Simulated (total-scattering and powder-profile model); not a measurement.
# Small-angle scattering by a nanoparticle of Rb₂Co₃S₄

A sphere 2.4 nm across, with 343 atoms, was cut from crystalline Rb₂Co₃S₄, and its scattering of X-rays was summed over all pairs of atoms. It lies in vacuum.

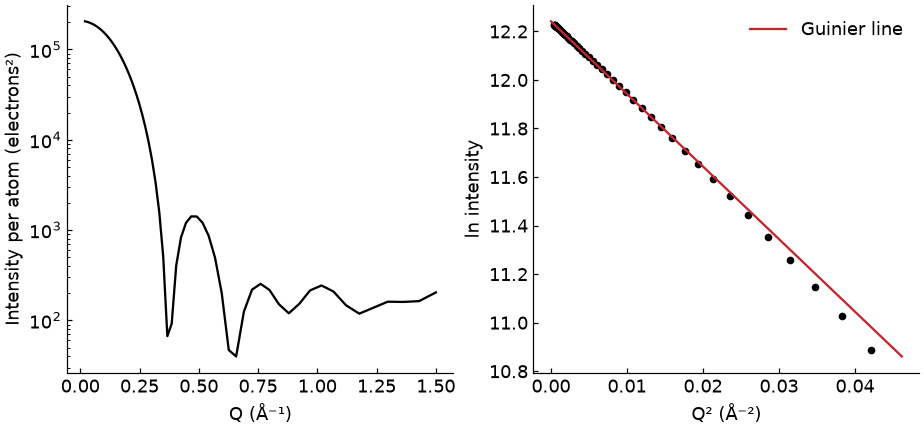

At small Q the intensity follows exp(−Q²R_g²/3). The slope of ln I against Q² is −29.9 Å², so R_g = √(3 × 29.9) = 9.5 Å; the atoms' positions give 9.3 Å. For a smooth sphere R_g = √(3/5) R, 9.3 Å for the radius of 12 Å. The first minimum, at 0.37 Å⁻¹, tells the size too: a sphere has it where QR = 4.49, so R = 12.0 Å. The run says nothing on whether this crystal structure is the stable one.

Unless a measurement is named, the values are calculated.
